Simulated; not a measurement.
# LaAl2Ge2 (P-3m1): bands and what follows from them

Aim: the bands of LaAl2Ge2 (P-3m1) near the Fermi level, with what follows from them: the Fermi surface and transport coefficients.

Method: DFT PBEsol, scalar-relativistic, plane waves, PAW.

3 further runs of the same task are left out: 3 set aside as unsound or not needed.

## 1. The starting structure

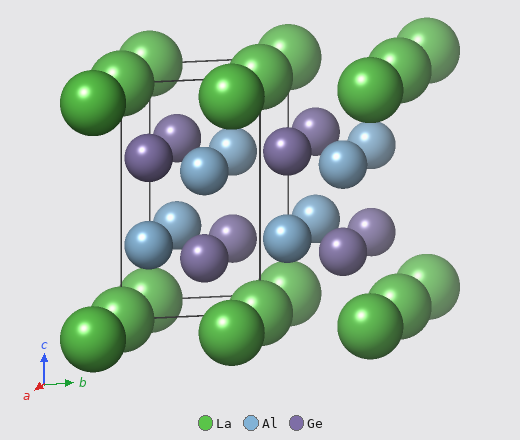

The starting structure, seen slightly off an axis (lanthanum green, aluminium light blue, germanium purple). 2×2×1 cells are drawn. Atoms on the faces are drawn again on the opposite ones.

Coordinates:

```
CELL_PARAMETERS angstrom
4.30117 0.00000 0.00000
-2.15059 3.72492 0.00000
0.00000 0.00000 6.99940
ATOMIC_POSITIONS crystal
La 0.00000 0.00000 0.00000
Al 0.33333 0.66667 0.63846
Al 0.66667 0.33333 0.36154
Ge 0.33333 0.66667 0.26894
Ge 0.66667 0.33333 0.73106
```

Origin of the cell: volume kept, shape and atoms relaxed. An earlier run on this cell at PBEsol gave -1.45 GPa at 22.428 Å³/atom (8×8×4 mesh), no gap.

## 2. Bands on a fine mesh, Fermi surface

input.yaml reads:

```yaml
crystal:
  lattice:
    - [4.3011716989, 0.0, 0.0]
    - [-2.1505858495, 3.7249239573, 0.0]
    - [0.0, 0.0, 6.9994031447]
  atoms:
    - { symbol: La, position: [0.0, 0.0, 0.0] }
    - { symbol: Al, position: [0.3333333333, 0.6666666667, 0.6384613887] }
    - { symbol: Al, position: [0.6666666667, 0.3333333333, 0.3615386113] }
    - { symbol: Ge, position: [0.3333333333, 0.6666666667, 0.2689417282] }
    - { symbol: Ge, position: [0.6666666667, 0.3333333333, 0.7310582718] }
basis:
  ecutwfc: 420
  ecutrho_ratio: 4
kpoints:
  mp_grid: { grid: [8, 8, 4] }
hamiltonian:
  xc: pbesol
scf:
  occupations: { method: gaussian, width: 0.05 }
output:
  forces: true
  stress: true
  eigenvalues: true
  eigenstates:
    nscf_kmesh: { grid: [12, 12, 6] }
    de_dk: true
    e_range: [-2.5, 2.5]
  write_density: true
  write_potential: true
  elf: true
  volumetric_format: npy
```

Started as:

```console
> dft run input.yaml --threads 8 --pin off --max-ram 15360MiB --backend cpu --events-out ev --progress --plain --runs-dir out
```

The program printed:

```text
Warning: RAYON_NUM_THREADS=8 ignored (pool sized by the plan → 8); use --threads N
Engine: dft, x86_64-unknown-linux-gnu
Pseudopotentials: kind: paw
Pseudopotential: La, paw, valence charge 11, recommended cutoff 420 eV (normal), La.paw
Pseudopotential: Al, paw, valence charge 3, recommended cutoff 420 eV (normal), Al.paw
Pseudopotential: Ge, paw, valence charge 14, recommended cutoff 420 eV (normal), Ge.paw
Functional definition: PBEsol
  exchange = pbesol_x
  correlation = pbesol_c
Crystal: 5 atoms, lattice volume = 112.141 Å³
Basis set: ecut = 420 eV, 2189 PW (Γ), exchange–correlation on 60×60×96 points (8 copies of the dense FFT grid, shifted against one another)
Bands: 28, of which v1, the nominal top of the filled ones, is band 23 counted from 1 (22 counted from 0)
Symmetry: 12 space group operations
Space group: P-3m1 (ITA 164), of the structure as read, at distance tolerance 4.8e-5 Å
k-points: 35 of 256
Non-local potential: La, projectors of the file, l = 0: 3, l = 1: 2, l = 2: 2, l = 3: 3
Non-local potential: Al, projectors of the file, l = 0: 2, l = 1: 2, l = 2: 1
Non-local potential: Ge, projectors of the file, l = 0: 2, l = 1: 2, l = 2: 3, l = 3: 1
PAW form: soft (Blöchl's): semilocal exchange-correlation on the pseudo side does not see the compensation charge
PAW frozen core: La, regenerated for the run's functional, and the local potential with it (the file was generated under x = pbe(κ = 0.804, μ = 0.2195149727645171), c = pbe(β = 0.06672455060314922))
PAW frozen core: Al, regenerated for the run's functional, and the local potential with it (the file was generated under x = pbe(κ = 0.804, μ = 0.2195149727645171), c = pbe(β = 0.06672455060314922))
PAW frozen core: Ge, regenerated for the run's functional, and the local potential with it (the file was generated under x = pbe(κ = 0.804, μ = 0.2195149727645171), c = pbe(β = 0.06672455060314922))
PAW one-centre angular grid: La, 590 points (default); XC on 64 Gauss nodes
PAW one-centre angular grid: Al, 110 points (default); XC on 64 Gauss nodes
PAW one-centre angular grid: Ge, 590 points (default); XC on 64 Gauss nodes
Initial density: superposition of atomic densities (neutral atoms: chi_scale 0, normalization atom), corrected by the library's trained network
Initial wavefunctions: pseudopotential atomic-orbital guess
Functional: x = pbesol(κ = 0.804, μ = 0.12345679012345678), c = pbesol(β = 0.046)
SCF iter   1: F=—  HF=-15719.819441 eV  |F-HF|=—  |Δ(HF+E_count)|=         —  Δρ=2.81e-3  dr2=4.33e-2  ethr=1.77e-3  ⟨swp⟩=6.0  Hψ=4137  notcnv=0
preconditioner: auto → Kerker (q_TF=auto, 2.343 Å⁻¹)  [metal: Δε(μ)=0.030 eV  Ē_g=5.790 eV  σ=0.050 eV  W_gap=0.33  n_scr=22 (ndim 8)  ℏωp=14.5 eV  f_vac=0.001  D(μ)=2.78/eV (n_scr^D=22)]
SCF iter   2: F=—  HF=-15719.812112 eV  |F-HF|=—  |Δ(HF+E_count)|=   7.33e-3  Δρ=1.53e-3  dr2=1.40e-2  ethr=9.62e-5  ⟨swp⟩=2.5  Hψ=1431  notcnv=0  defer=38
SCF iter   3: F=—  HF=-15719.810107 eV  |F-HF|=—  |Δ(HF+E_count)|=   2.01e-3  Δρ=5.31e-4  dr2=1.04e-3  ethr=3.12e-5  ⟨swp⟩=2.0  Hψ=1398  notcnv=0  defer=38
SCF iter   4: F=—  HF=-15719.809805 eV  |F-HF|=—  |Δ(HF+E_count)|=   3.01e-4  Δρ=1.95e-4  dr2=6.70e-5  ethr=2.31e-6  ⟨swp⟩=2.0  Hψ=1718  notcnv=0  defer=38
SCF iter   5: F=—  HF=-15719.809798 eV  |F-HF|=—  |Δ(HF+E_count)|=   6.99e-6  Δρ=8.02e-5  dr2=8.99e-6  ethr=1.49e-7  ⟨swp⟩=2.0  Hψ=1715  notcnv=0  defer=38
SCF iter   6: F=—  HF=-15719.809797 eV  |F-HF|=—  |Δ(HF+E_count)|=   1.61e-6  Δρ=2.54e-5  dr2=7.58e-7  ethr=2.00e-8  ⟨swp⟩=2.0  Hψ=1699  notcnv=0  defer=38
SCF iter   7: F=—  HF=-15719.809797 eV  |F-HF|=—  |Δ(HF+E_count)|=   1.81e-7  Δρ=6.43e-6  dr2=3.52e-8  ethr=1.69e-9  ⟨swp⟩=3.0  Hψ=2016  notcnv=0  defer=38
SCF iter   8: F=—  HF=-15719.809797 eV  |F-HF|=—  |Δ(HF+E_count)|=   1.61e-8  Δρ=1.60e-6  dr2=2.99e-9  ethr=7.82e-11  ⟨swp⟩=2.7  Hψ=1777  notcnv=0  defer=38
SCF iter   9: F=—  HF=-15719.809797 eV  |F-HF|=—  |Δ(HF+E_count)|=   1.14e-9  Δρ=3.05e-7  dr2=2.91e-10  ethr=6.64e-12  ⟨swp⟩=2.0  Hψ=1716  notcnv=0  defer=38
SCF iter  10: F=—  HF=-15719.809797 eV  |F-HF|=—  |Δ(HF+E_count)|=  9.09e-12  Δρ=1.15e-7  dr2=3.00e-11  ethr=1.00e-12  ⟨swp⟩=1.9  Hψ=1133  notcnv=0  defer=38
SCF iter  11: F=-15719.809797 eV  HF=-15719.809797 eV  |F-HF|=3.64e-12  |Δ(HF+E_count)|=    0.00e0  Δρ=3.51e-8  dr2=3.10e-12  ethr=1.00e-12  ⟨swp⟩=10.5  Hψ=4977  notcnv=0
SCF 1 converged in 11 iterations: F = -15719.809797 eV  dr2 = 3.10e-12
NSCF: frozen V_eff on 100 k-points
SCF converged after 11 iterations
Free energy (F): -15719.809797 eV
Harris-Foulkes:  -15719.809797 eV  (|F-HF|=3.64e-12)
Internal energy: -15719.806601 eV  (E = F + TS)
E sigma→0 (E₀):  -15719.808199 eV
Entropy (-TS):   -0.003196 eV (-0.639 meV/atom)
Fermi energy:    9.502202 eV
--- Per-component energies (eV) ---
  E_band       = -300.334773
  E_kinetic    = 461.365557
  E_local      = -5595.596487  (includes V_loc(G=0)·N_el)
  E_nonlocal   = 957.890245
  E_hartree    = 2455.496492
  E_xc         = -367.703163
  E_vxc        = -335.908397  (∫ρ·V_xc dr)
  E_paw        = -10196.384683  (= ΣΔE_a)
  E_vpaw       = -699.079254  (= ΣTr[D̂ρ^β])
  E_aug_tail   = 0.000627  (compensation charges beyond the density's cutoff)
  E_ewald      = -3436.918848
  E_core_change = 2.043660  (= ΣΔE_core)
  E_smearing   = -0.003196  (= −TS)
  E_closure    = 0.000000  (closes the sum)
  Σ components = -15719.809797   (vs F -15719.809797, Δ=0.00e0)
--- Forces (eV/Å), atoms counted from 1 ---
  atom   1  La     0.00000000    -0.00000000     0.00000000
  atom   2  Al    -0.00000000    -0.00000000    -0.00344247
  atom   3  Al    -0.00000000     0.00000000     0.00344247
  atom   4  Ge    -0.00000000    -0.00000000     0.00187389
  atom   5  Ge     0.00000000     0.00000000    -0.00187389
  max |Σ_I F_I| component: 2.78e-17 eV/Å
--- Stress (GPa, compression-positive) ---
       -1.437447       0.000000      -0.000000
        0.000000      -1.437447       0.000000
       -0.000000       0.000000      -1.465477
  P = ⅓ Tr σ = -1.4468 GPa (-14.468 kbar)
--- Band table (eV; the first three rows and the last of 35) ---
  k-point 0: bands = ["-23.3589", "-14.7693", "-14.7693", "-14.7690", "-14.7690", "-14.7493", "-14.7491", "-14.7399", "-14.7399", "-14.7385", "-14.7385", "-7.2999", "-6.9352", "-6.9352", "-1.6124", "0.6795", "4.3340", "7.2489", "7.2489", "8.5953", "8.9499", "8.9499", "9.4174", "9.9648", "10.4510", "10.4510", "10.8404", "10.9705"]
  k-point 1: bands = ["-23.3589", "-14.7705", "-14.7705", "-14.7679", "-14.7679", "-14.7493", "-14.7490", "-14.7397", "-14.7397", "-14.7387", "-14.7387", "-7.3060", "-6.9352", "-6.9352", "-1.4300", "0.2877", "4.9421", "7.4041", "7.4041", "8.0772", "8.5105", "8.5105", "8.7324", "10.0826", "10.2870", "10.2870", "11.0808", "11.0808"]
  k-point 2: bands = ["-23.3589", "-14.7710", "-14.7710", "-14.7673", "-14.7673", "-14.7494", "-14.7489", "-14.7393", "-14.7393", "-14.7391", "-14.7391", "-7.3120", "-6.9352", "-6.9352", "-1.1544", "-0.1599", "5.9353", "6.8521", "7.8151", "7.8151", "7.8944", "7.8944", "8.8325", "9.8723", "10.1388", "10.1388", "11.1602", "11.1602"]
  k-point 34: bands = ["-23.3283", "-14.7700", "-14.7680", "-14.7679", "-14.7636", "-14.7471", "-14.7469", "-14.7407", "-14.7398", "-14.7396", "-14.7374", "-7.2975", "-7.1739", "-7.1394", "0.2052", "0.6841", "3.8529", "3.9999", "5.5010", "6.4433", "6.9387", "7.5366", "9.7481", "10.2635", "10.9717", "11.0276", "11.2753", "11.3011"]
--- Fermi surface from the table of eigenstates, both spin states counted (twice the sheets' area in a run without spin) ---
  How far the three rows differ hints at the mesh's error and does not bound it.
  reading                E - E_F (eV)   area (Å⁻²)  resistivity times mean free path along x, y, z (Ω·m²), under one mean free path over the surface
  by tetrahedra                0.0248       17.169  1.2954e-15  1.2954e-15  7.0990e-15
  by the states' slopes       -0.0041       15.442  1.5157e-15  1.5157e-15  5.1067e-15
  on every second point        0.0065       16.602  1.3344e-15  1.3344e-15  7.6718e-15
```

Wall time 2.6 s (8 threads of Intel Xeon Platinum 8375C at 2.90GHz (Ice Lake), shared host); peak memory 0.65 GiB.

Result: volume 22.428 Å³/atom, pressure -1.45 GPa, a metal on this mesh.

Bands that cross the Fermi level on the 12×12×6 mesh (edges cut at 2.5 eV from it):

```csv
spin,band,lowest (eV),highest (eV)
both,23,-1.00,1.24
both,24,-0.13,1.48
```

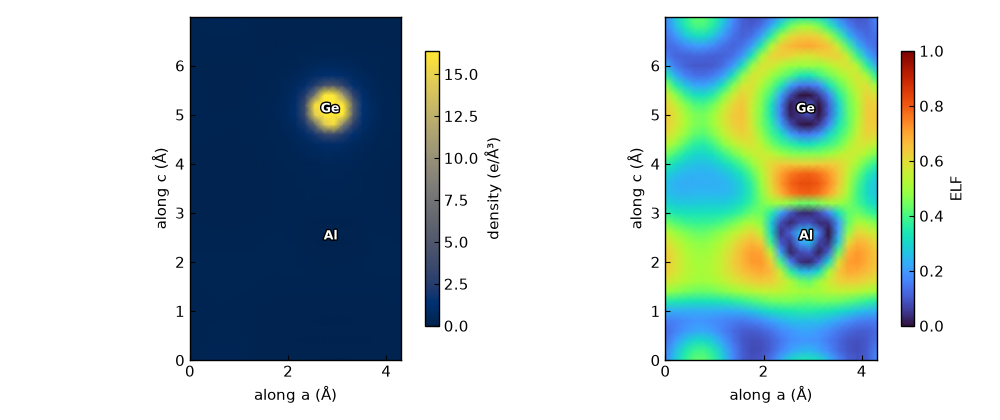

Density (left) and ELF (right) in a lattice plane of the grid's cell (edges 4.30 and 7.00 Å, at 0.333 of the third edge), which holds Al and Ge. Only atoms in the plane are labelled; the density scale stops at 16.38 e/Å³. Both are smooth fields of the valence electrons: close to the nuclei they are not physical.

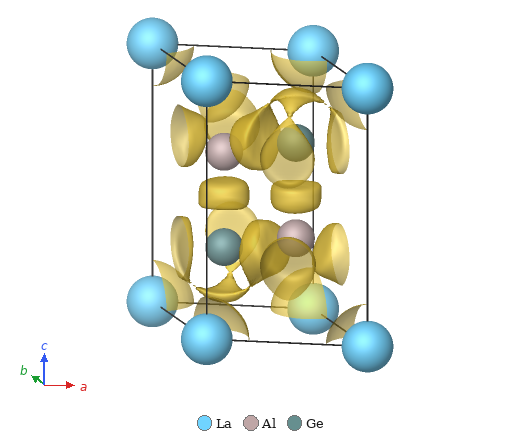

Surface of ELF = 0.64, drawn in one cell.

Outside the cores ELF peaks at 0.83 on the Al–Ge line, 1.0 Å from Al; 0.70 beside Ge, off the lines to its neighbours, 1.3 Å from Ge.

## 3. States of the whole zone by energy, transport at constant relaxation time

Edit input.yaml of step 2 so:

```diff
@@ -24,9 +24,2 @@
   eigenvalues: true
-  eigenstates:
-    nscf_kmesh: { grid: [12, 12, 6] }
-    de_dk: true
-    e_range: [-2.5, 2.5]
-  write_density: true
-  write_potential: true
-  elf: true
-  volumetric_format: npy
+  states_by_energy: { minimum_broadening: 0.05 }
```

Started as:

```console
> dft run input.yaml --threads 8 --pin off --max-ram 15360MiB --backend cpu --events-out ev --progress --plain --runs-dir out
```

The program printed:

```text
Warning: RAYON_NUM_THREADS=8 ignored (pool sized by the plan → 8); use --threads N
Engine: dft, x86_64-unknown-linux-gnu
Pseudopotentials: kind: paw
Pseudopotential: La, paw, valence charge 11, recommended cutoff 420 eV (normal), La.paw
Pseudopotential: Al, paw, valence charge 3, recommended cutoff 420 eV (normal), Al.paw
Pseudopotential: Ge, paw, valence charge 14, recommended cutoff 420 eV (normal), Ge.paw
Functional definition: PBEsol
  exchange = pbesol_x
  correlation = pbesol_c
Crystal: 5 atoms, lattice volume = 112.141 Å³
Basis set: ecut = 420 eV, 2189 PW (Γ), exchange–correlation on 60×60×96 points (8 copies of the dense FFT grid, shifted against one another)
Bands: 28, of which v1, the nominal top of the filled ones, is band 23 counted from 1 (22 counted from 0)
Symmetry: 12 space group operations
Space group: P-3m1 (ITA 164), of the structure as read, at distance tolerance 4.8e-5 Å
k-points: 35 of 256
Non-local potential: La, projectors of the file, l = 0: 3, l = 1: 2, l = 2: 2, l = 3: 3
Non-local potential: Al, projectors of the file, l = 0: 2, l = 1: 2, l = 2: 1
Non-local potential: Ge, projectors of the file, l = 0: 2, l = 1: 2, l = 2: 3, l = 3: 1
PAW form: soft (Blöchl's): semilocal exchange-correlation on the pseudo side does not see the compensation charge
PAW frozen core: La, regenerated for the run's functional, and the local potential with it (the file was generated under x = pbe(κ = 0.804, μ = 0.2195149727645171), c = pbe(β = 0.06672455060314922))
PAW frozen core: Al, regenerated for the run's functional, and the local potential with it (the file was generated under x = pbe(κ = 0.804, μ = 0.2195149727645171), c = pbe(β = 0.06672455060314922))
PAW frozen core: Ge, regenerated for the run's functional, and the local potential with it (the file was generated under x = pbe(κ = 0.804, μ = 0.2195149727645171), c = pbe(β = 0.06672455060314922))
PAW one-centre angular grid: La, 590 points (default); XC on 64 Gauss nodes
PAW one-centre angular grid: Al, 110 points (default); XC on 64 Gauss nodes
PAW one-centre angular grid: Ge, 590 points (default); XC on 64 Gauss nodes
Initial density: superposition of atomic densities (neutral atoms: chi_scale 0, normalization atom), corrected by the library's trained network
Initial wavefunctions: pseudopotential atomic-orbital guess
Functional: x = pbesol(κ = 0.804, μ = 0.12345679012345678), c = pbesol(β = 0.046)
SCF iter   1: F=—  HF=-15719.819441 eV  |F-HF|=—  |Δ(HF+E_count)|=         —  Δρ=2.81e-3  dr2=4.33e-2  ethr=1.77e-3  ⟨swp⟩=6.0  Hψ=4137  notcnv=0
preconditioner: auto → Kerker (q_TF=auto, 2.343 Å⁻¹)  [metal: Δε(μ)=0.030 eV  Ē_g=5.790 eV  σ=0.050 eV  W_gap=0.33  n_scr=22 (ndim 8)  ℏωp=14.5 eV  f_vac=0.001  D(μ)=2.78/eV (n_scr^D=22)]
SCF iter   2: F=—  HF=-15719.812112 eV  |F-HF|=—  |Δ(HF+E_count)|=   7.33e-3  Δρ=1.53e-3  dr2=1.40e-2  ethr=9.62e-5  ⟨swp⟩=2.5  Hψ=1431  notcnv=0  defer=38
SCF iter   3: F=—  HF=-15719.810107 eV  |F-HF|=—  |Δ(HF+E_count)|=   2.01e-3  Δρ=5.31e-4  dr2=1.04e-3  ethr=3.12e-5  ⟨swp⟩=2.0  Hψ=1398  notcnv=0  defer=38
SCF iter   4: F=—  HF=-15719.809805 eV  |F-HF|=—  |Δ(HF+E_count)|=   3.01e-4  Δρ=1.95e-4  dr2=6.70e-5  ethr=2.31e-6  ⟨swp⟩=2.0  Hψ=1718  notcnv=0  defer=38
SCF iter   5: F=—  HF=-15719.809799 eV  |F-HF|=—  |Δ(HF+E_count)|=   6.67e-6  Δρ=8.02e-5  dr2=8.99e-6  ethr=1.49e-7  ⟨swp⟩=2.0  Hψ=1722  notcnv=0  defer=38
SCF iter   6: F=—  HF=-15719.809797 eV  |F-HF|=—  |Δ(HF+E_count)|=   1.48e-6  Δρ=2.54e-5  dr2=7.58e-7  ethr=2.00e-8  ⟨swp⟩=2.0  Hψ=1703  notcnv=0  defer=38
SCF iter   7: F=-15719.809797 eV  HF=-15719.809797 eV  |F-HF|=4.03e-8  |Δ(HF+E_count)|=   2.70e-7  Δρ=6.34e-6  dr2=3.46e-8  ethr=2.22e-10  ⟨swp⟩=10.2  Hψ=5322  notcnv=0
SCF 1 converged in 7 iterations: F = -15719.809797 eV  dr2 = 3.46e-8
NSCF: frozen V_eff on 8 k-points
SCF converged after 7 iterations
Free energy (F): -15719.809797 eV
Harris-Foulkes:  -15719.809797 eV  (|F-HF|=4.03e-8)
Internal energy: -15719.806601 eV  (E = F + TS)
E sigma→0 (E₀):  -15719.808199 eV
Entropy (-TS):   -0.003196 eV (-0.639 meV/atom)
Fermi energy:    9.502214 eV
--- Per-component energies (eV) ---
  E_band       = -300.328307
  E_kinetic    = 461.366157
  E_local      = -5595.589587  (includes V_loc(G=0)·N_el)
  E_nonlocal   = 957.891249
  E_hartree    = 2455.490525
  E_xc         = -367.703293
  E_vxc        = -335.908584  (∫ρ·V_xc dr)
  E_paw        = -10196.387089  (= ΣΔE_a)
  E_vpaw       = -699.079900  (= ΣTr[D̂ρ^β])
  E_aug_tail   = 0.000627  (compensation charges beyond the density's cutoff)
  E_ewald      = -3436.918848
  E_core_change = 2.043660  (= ΣΔE_core)
  E_smearing   = -0.003196  (= −TS)
  E_closure    = 0.000000  (closes the sum)
  Σ components = -15719.809797   (vs F -15719.809797, Δ=0.00e0)
--- Forces (eV/Å), atoms counted from 1 ---
  atom   1  La    -0.00000000     0.00000000     0.00000000
  atom   2  Al     0.00000000    -0.00000000    -0.00343836
  atom   3  Al     0.00000000     0.00000000     0.00343836
  atom   4  Ge     0.00000000    -0.00000000     0.00187605
  atom   5  Ge     0.00000000     0.00000000    -0.00187605
  max |Σ_I F_I| component: 2.78e-17 eV/Å
--- Stress (GPa, compression-positive) ---
       -1.437410       0.000000      -0.000000
        0.000000      -1.437410       0.000000
       -0.000000       0.000000      -1.465469
  P = ⅓ Tr σ = -1.4468 GPa (-14.468 kbar)
--- Band table (eV; the first three rows and the last of 35) ---
  k-point 0: bands = ["-23.3589", "-14.7690", "-14.7690", "-14.7687", "-14.7687", "-14.7490", "-14.7487", "-14.7396", "-14.7396", "-14.7382", "-14.7382", "-7.2998", "-6.9352", "-6.9352", "-1.6124", "0.6796", "4.3339", "7.2489", "7.2489", "8.5952", "8.9499", "8.9499", "9.4174", "9.9648", "10.4511", "10.4511", "10.8404", "10.9705"]
  k-point 1: bands = ["-23.3589", "-14.7702", "-14.7702", "-14.7676", "-14.7676", "-14.7490", "-14.7487", "-14.7394", "-14.7394", "-14.7384", "-14.7384", "-7.3059", "-6.9352", "-6.9352", "-1.4300", "0.2877", "4.9421", "7.4041", "7.4041", "8.0772", "8.5106", "8.5106", "8.7324", "10.0826", "10.2870", "10.2870", "11.0808", "11.0808"]
  k-point 2: bands = ["-23.3589", "-14.7707", "-14.7707", "-14.7670", "-14.7670", "-14.7491", "-14.7486", "-14.7390", "-14.7390", "-14.7388", "-14.7388", "-7.3120", "-6.9352", "-6.9352", "-1.1544", "-0.1599", "5.9353", "6.8521", "7.8151", "7.8151", "7.8945", "7.8945", "8.8325", "9.8723", "10.1388", "10.1388", "11.1602", "11.1602"]
  k-point 34: bands = ["-23.3282", "-14.7696", "-14.7677", "-14.7676", "-14.7633", "-14.7468", "-14.7466", "-14.7404", "-14.7394", "-14.7393", "-14.7371", "-7.2975", "-7.1739", "-7.1393", "0.2052", "0.6841", "3.8529", "3.9999", "5.5010", "6.4433", "6.9387", "7.5366", "9.7481", "10.2635", "10.9717", "11.0276", "11.2753", "11.3011"]
```

It took 74 s on 8 threads of Intel Xeon Platinum 8375C at 2.90GHz (Ice Lake), shared host; peak memory 1.4 GiB.

This gives: volume 22.428 Å³/atom, pressure -1.45 GPa, metallic.

A script then sums the file of states by energy over Fermi windows, for rigid-band transport at a constant relaxation time τ. Negative carriers are holes, and the chemical potential counts from the run's Fermi level:

```csv
T (K),electrons added (10¹⁹ cm⁻³),chemical potential (eV),σ/τ xx (10²⁰/Ω m s),Seebeck xx (μV/K),Seebeck zz (μV/K),Lorenz xx (10⁻⁸ V²/K²)
600,0,0.008,5.27,-8,-39,2.32
600,1,0.008,5.27,-8,-39,2.32
600,-1,0.007,5.26,-8,-39,2.32
600,10,0.014,5.28,-8,-39,2.32
600,-10,0.002,5.25,-9,-39,2.32
600,100,0.067,5.41,-5,-38,2.31
600,-100,-0.054,5.05,-11,-35,2.34
900,0,0.004,5.16,-11,-53,2.21
900,1,0.004,5.16,-11,-53,2.20
900,-1,0.003,5.16,-11,-53,2.21
900,10,0.010,5.18,-11,-53,2.20
900,-10,-0.002,5.14,-12,-53,2.21
900,100,0.064,5.3,-6,-54,2.19
900,-100,-0.059,4.96,-16,-50,2.23
```

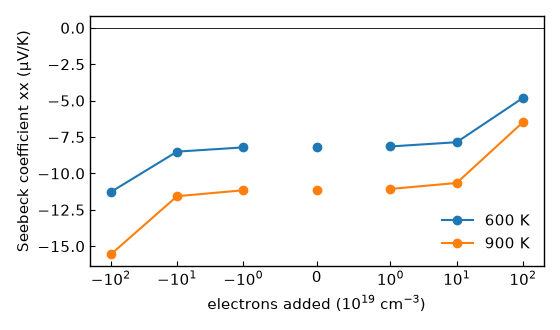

Seebeck coefficient against doping.

## 4. Summary of results

| quantity | value |
| --- | --- |
| Fermi-surface area, spins summed | 17.17 Å⁻² |
| resistivity × mean free path, xx and zz | 1.30, 7.10 × 10⁻¹⁵ Ω m² |
| largest S²σ/τ along x | at 900 K with 100 × 10¹⁹ cm⁻³ holes, S = -16 μV/K |

What this shows: On the fine mesh the Fermi surface has sheets from 2 bands. Among the cases computed, S²σ/τ along x is largest at 900 K for hole doping of 100 × 10¹⁹ cm⁻³. That is the edge of the range tried, not a located peak.
